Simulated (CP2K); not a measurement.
**PBE/DZVP-MOLOPT-SR-GTH (core potential) run of C2H3F3 (1,1,1-trifluoroethane)**

Aim: the energy change on altering one bond length of C2H3F3 (1,1,1-trifluoroethane) at PBE/DZVP-MOLOPT-SR-GTH (core potential), from 2 runs. 

The calculation is run with CP2K 2026.2.

2 further runs of the same task are left out: 1 that didn't finish, 1 set aside as unsound or not needed.

**The experiment to reproduce.**

NIST CCCBDB quotes, for the gas: dipole moment 2.32 D.

The results are compared with them further down.

### 1 The molecule

C2H3F3 has 8 atoms, charge 0, and is taken as a singlet. SMILES: `CC(F)(F)F`. The coordinates come from a PBE0-D4/def2-TZVP relaxation.

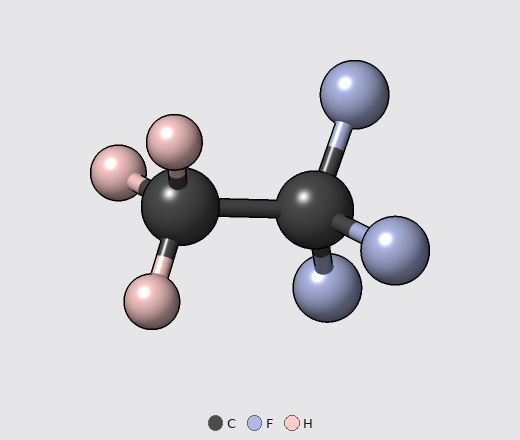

Viewed from a chosen angle; carbon dark grey, fluorine light blue, hydrogen pink.

### 2 The energy at PBE/DZVP-MOLOPT-SR-GTH (core potential)

The input, molecule.inp:

```
&GLOBAL
   PROJECT molecule
   RUN_TYPE ENERGY
   PRINT_LEVEL MEDIUM
&END GLOBAL

&FORCE_EVAL
   METHOD QS
   &DFT
      BASIS_SET_FILE_NAME BASIS_MOLOPT
      POTENTIAL_FILE_NAME GTH_POTENTIALS
      &QS
         METHOD GPW
         EPS_DEFAULT 1.0E-10
      &END QS
      &MGRID
         CUTOFF 400
         REL_CUTOFF 50
         NGRIDS 4
      &END MGRID
      &POISSON
         PERIODIC NONE
         POISSON_SOLVER MULTIPOLE
      &END POISSON
      &SCF
         SCF_GUESS ATOMIC
         EPS_SCF 1.0E-06
         MAX_SCF 30
         &OT
            MINIMIZER CG
            PRECONDITIONER FULL_SINGLE_INVERSE
         &END OT
         &OUTER_SCF
            EPS_SCF 1.0E-06
            MAX_SCF 8
         &END OUTER_SCF
      &END SCF
      &XC
         &XC_FUNCTIONAL PBE
         &END XC_FUNCTIONAL
      &END XC
      &PRINT
         &MOMENTS
            PERIODIC F
            REFERENCE COM
            MAX_MOMENT 1
         &END MOMENTS
         &MO_CUBES
            NLUMO 3
            NHOMO -1
            WRITE_CUBE F
         &END MO_CUBES
         &HIRSHFELD OFF
         &END HIRSHFELD
      &END PRINT
   &END DFT
   &SUBSYS
      &CELL
         ABC 10.2 9.6 10.1
         PERIODIC NONE
      &END CELL
      &COORD
         C      4.394500     4.555650     5.617900
         C      5.567500     4.807050     4.722700
         F      6.702700     4.315150     5.240300
         F      5.405100     4.238950     3.518700
         F      5.764100     6.117450     4.516500
         H      4.568300     5.032950     6.581300
         H      4.271900     3.482550     5.757600
         H      3.497300     4.970250     5.160400
      &END COORD
      &KIND C
         BASIS_SET DZVP-MOLOPT-SR-GTH-q4
         POTENTIAL GTH-PBE-q4
      &END KIND
      &KIND F
         BASIS_SET DZVP-MOLOPT-SR-GTH-q7
         POTENTIAL GTH-PBE-q7
      &END KIND
      &KIND H
         BASIS_SET DZVP-MOLOPT-SR-GTH-q1
         POTENTIAL GTH-PBE-q1
      &END KIND
   &END SUBSYS
&END FORCE_EVAL
```

On the command line:

```sh
$ OMP_NUM_THREADS=1 cp2k.psmp molecule.inp > molecule.out
```

Standard output:

```text
CP2K| version string:                                       CP2K version 2026.2
[...]
 GLOBAL| Method name                                                        CP2K
[...]
 GLOBAL| Run type                                                         ENERGY
[...]
 DFT| Spin restricted Kohn-Sham (RKS) calculation                            RKS
 DFT| Multiplicity                                                             1
[...]
 DFT| Charge                                                                   0
[...]
 FUNCTIONAL| PBE:
 QS| Method:                                                                 GPW
[...]
 QS| Density cutoff [a.u.]:                                                200.0
[...]
 QS| Relative density cutoff [a.u.]:                                        25.0
[...]
                             - Atoms:                                          8
[...]
                             - Spherical basis functions:                     80
[...]
 Number of electrons:                                                         32
[...]
     1 OT CG       0.80E-01    1.1     0.17325477       -83.3428115522 -8.33E+01
[...]
    22 OT CG       0.83E-01    1.1     0.00000092       -85.9152886034 -1.45E-10
  *** SCF run converged in    22 steps ***
[...]
  Overlap energy of the core charge distribution:               0.00000099017023
  Self energy of the core charge distribution:               -223.83873589722711
  Core Hamiltonian energy:                                     64.40325022083859
  Hartree energy:                                              92.11367468623972
  Exchange-correlation energy:                                -18.59347860346249
  Total energy:                                               -85.91528860344104
[...]
                     Mulliken Population Analysis
 #  Atom  Element  Kind  Atomic population                           Net charge
       1     C        1          4.245138                             -0.245138
       2     C        1          3.687531                              0.312469
       3     F        2          7.118756                             -0.118756
       4     F        2          7.118746                             -0.118746
       5     F        2          7.118615                             -0.118615
       6     H        3          0.903746                              0.096254
       7     H        3          0.903811                              0.096189
       8     H        3          0.903655                              0.096345
 # Total charge                             32.000000                 -0.000000
[...]
  Dipole moment [Debye]
    X= -0.1691395E+01 Y= -0.3626484E+00 Z=  0.1291466E+01  Total=      2.1587530
[...]
 HOMO - LUMO gap [eV] :   11.637000
 ENERGY| Total FORCE_EVAL ( QS ) energy [hartree]            -85.915288603441041
[...]
```

Wall time 41 s (1 thread of Arm Neoverse V1, shared host); peak memory 0.78 GiB.

### 3 The distorted shape at the same level

The input, molecule.inp:

```
&GLOBAL
  PROJECT_NAME molecule
  RUN_TYPE ENERGY
  PRINT_LEVEL MEDIUM
&END GLOBAL
&FORCE_EVAL
  METHOD QUICKSTEP
  &DFT
    BASIS_SET_FILE_NAME BASIS_MOLOPT
    POTENTIAL_FILE_NAME GTH_POTENTIALS
    CHARGE 0
    MULTIPLICITY 1
    &QS
      METHOD GPW
      EPS_DEFAULT 1.0E-10
    &END QS
    &MGRID
      CUTOFF 400
      REL_CUTOFF 50
      NGRIDS 4
    &END MGRID
    &POISSON
      PERIODIC NONE
      POISSON_SOLVER MULTIPOLE
    &END POISSON
    &SCF
      SCF_GUESS ATOMIC
      EPS_SCF 1.0E-06
      MAX_SCF 100
      ADDED_MOS 10
      &DIAGONALIZATION
        ALGORITHM STANDARD
      &END DIAGONALIZATION
      &MIXING
        METHOD DIRECT_P_MIXING
        ALPHA 0.4
      &END MIXING
    &END SCF
    &XC
      &XC_FUNCTIONAL PBE
      &END XC_FUNCTIONAL
    &END XC
    &PRINT
      &MOMENTS
        PERIODIC F
        REFERENCE COM
        MAX_MOMENT 1
      &END MOMENTS
      &MO ON
        ENERGIES T
        OCCUPATION_NUMBERS T
        NDIGITS 6
        &EACH
          QS_SCF 0
        &END EACH
        ADD_LAST NUMERIC
      &END MO
      &HIRSHFELD OFF
      &END HIRSHFELD
    &END PRINT
  &END DFT
  &SUBSYS
    &CELL
      ABC [angstrom] 10.8 9.8 10.5
      PERIODIC NONE
    &END CELL
    &COORD
      C     -1.201938    -0.267208     0.919129
      C      0.557600     0.109900    -0.423700
      F      1.692800    -0.382000     0.093900
      F      0.395200    -0.458200    -1.627700
      F      0.754200     1.420300    -0.629900
      H     -1.028138     0.210092     1.882529
      H     -1.324538    -1.340308     1.058829
      H     -2.099138     0.147392     0.461629
    &END COORD
    &TOPOLOGY
      &CENTER_COORDINATES
      &END CENTER_COORDINATES
    &END TOPOLOGY
    &KIND C
      BASIS_SET DZVP-MOLOPT-SR-GTH-q4
      POTENTIAL GTH-PBE-q4
    &END KIND
    &KIND F
      BASIS_SET DZVP-MOLOPT-SR-GTH-q7
      POTENTIAL GTH-PBE-q7
    &END KIND
    &KIND H
      BASIS_SET DZVP-MOLOPT-SR-GTH-q1
      POTENTIAL GTH-PBE-q1
    &END KIND
  &END SUBSYS
&END FORCE_EVAL
```

On the command line:

```sh
$ OMP_NUM_THREADS=1 cp2k.psmp -i molecule.inp > molecule.out 2>&1
```

Standard output:

```text
CP2K| version string:                                       CP2K version 2026.2
[...]
 GLOBAL| Method name                                                        CP2K
[...]
 GLOBAL| Run type                                                         ENERGY
[...]
 DFT| Spin restricted Kohn-Sham (RKS) calculation                            RKS
 DFT| Multiplicity                                                             1
[...]
 DFT| Charge                                                                   0
[...]
 FUNCTIONAL| PBE:
 QS| Method:                                                                 GPW
[...]
 QS| Density cutoff [a.u.]:                                                200.0
[...]
 QS| Relative density cutoff [a.u.]:                                        25.0
[...]
                             - Atoms:                                          8
[...]
                             - Spherical basis functions:                     80
[...]
 Number of electrons:                                                         32
[...]
     1 P_Mix/Diag. 0.40E+00    1.1     1.04505649       -85.3777604552 -8.54E+01
[...]
    14 DIIS/Diag.  0.10E-05    1.3     0.00000085       -85.8214421817 -2.63E-12
  *** SCF run converged in    14 steps ***
[...]
  Overlap energy of the core charge distribution:               0.00000097073635
  Self energy of the core charge distribution:               -223.83873589722711
  Core Hamiltonian energy:                                     63.85714295346431
  Hartree energy:                                              92.56394675772108
  Exchange-correlation energy:                                -18.40379696642875
  Total energy:                                               -85.82144218173411
[...]
                     Mulliken Population Analysis
 #  Atom  Element  Kind  Atomic population                           Net charge
       1     C        1          4.192694                             -0.192694
       2     C        1          3.705261                              0.294739
       3     F        2          7.116252                             -0.116252
       4     F        2          7.115791                             -0.115791
       5     F        2          7.115938                             -0.115938
       6     H        3          0.918015                              0.081985
       7     H        3          0.918043                              0.081957
       8     H        3          0.918006                              0.081994
 # Total charge                             32.000000                  0.000000
[...]
  Dipole moment [Debye]
    X= -0.1332230E+01 Y= -0.2858338E+00 Z=  0.1017143E+01  Total=      1.7003288
 ENERGY| Total FORCE_EVAL ( QS ) energy [hartree]            -85.821442181734113
[...]
```

Run time: 19 s. Hardware: 1 thread of Arm Neoverse V1, shared host; peak memory 0.84 GiB.

### 4 Results

Level: PBE/DZVP-MOLOPT-SR-GTH (core potential).

```
                                                         quantity         value
                                        first shape: total energy  -85.91529 Eh
                                       first shape: dipole moment        2.16 D
                                         first shape: HOMO energy      -9.14 eV
                                         first shape: LUMO energy       2.50 eV
                                       first shape: HOMO–LUMO gap      11.64 eV
                                    distorted shape: total energy  -85.82144 Eh
                                   distorted shape: dipole moment        1.70 D
                                     distorted shape: HOMO energy      -7.35 eV
                                     distorted shape: LUMO energy      -2.42 eV
                                   distorted shape: HOMO–LUMO gap       4.93 eV
energy change with the C1–C2 bond stretched from 1.497 to 2.245 Å      2.554 eV
```

What this shows: With the C1–C2 bond stretched from 1.497 to 2.245 Å the energy rises by 2.55 eV (59 kcal/mol). The first shape isn't relaxed at this level, so the change isn't measured from a minimum. Experiment gives 2.32 D for the dipole moment (NIST CCCBDB), so the computed value is 0.16 D (7 %) too low.
